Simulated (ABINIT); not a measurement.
# BaHfO₃: electron bands

BaHfO₃ in the tetragonal space group P4mm; a = 4.170 Å and c = 4.170 Å. The plot shows bands calculated in ABINIT with the PBE functional (a plane-wave cutoff of 980 eV). Dots are the computed points. Zero is the top of the valence band.

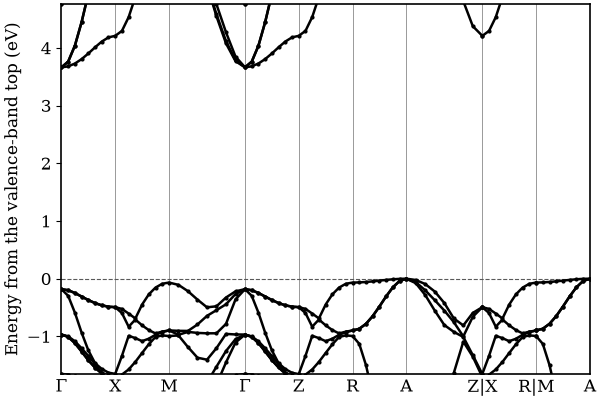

Along this path the valence-band top lies at A and the conduction-band bottom at Γ. That makes an indirect gap of 3.66 eV. Vertical transitions start at 3.84 eV, at Γ. Gaps from PBE tend to fall short of measured ones, often by a third or more. No spin–orbit coupling is included, which for Hf changes the bands noticeably. Whether BaHfO₃ takes this structure at room conditions isn't tested here.

Measured cost of this study's runs, whether or not they are used above (ABINIT, PBE, BaHfO3, 5 atoms, cutoff 36 Ha), all on 4 MPI ranks of Arm Neoverse V2, shared host:

| run | k-mesh | wall time |
| --- | --- | --- |
| SCF | 6×6×6 | 69 s |
| bands | – | 68 s |

Each time is that of one step. Some steps read the files of earlier runs, which need not all be listed here.
